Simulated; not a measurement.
# SiS₂: crystal structure

SiS₂ (space group Ibam, No. 72), a = 6.006 Å, b = 9.411 Å and c = 5.545 Å. The picture shows the structure after relaxing cell and atoms with PBEsol.

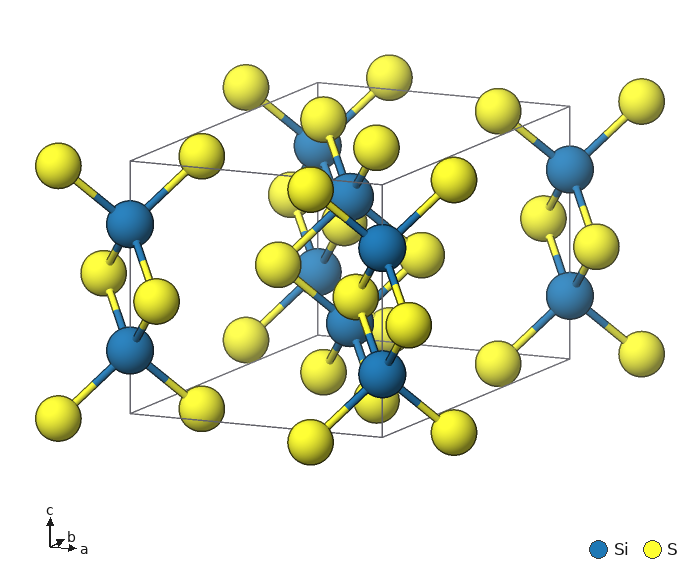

Thin lines mark the conventional cell. Atoms beyond the cell are drawn where they complete the neighbours of those inside.

Around each Si lie four S, at the corners of a distorted tetrahedron, 2.14 Å away. The SiS₄ tetrahedra share edges with one another. Each S is bound to two Si. The bonds drawn link the atoms into chains.

With 4 formula units in a cell of 313.4 Å³ the density is 1.95 g/cm³. The run says nothing on whether this crystal structure is the stable one.

Run time: 13 s on 4 threads of Intel Xeon 6975P-C (Granite Rapids), shared host (cell relaxation, PBEsol, SiS2, 6 atoms, k-mesh 7×7×7, cutoff 420 eV).
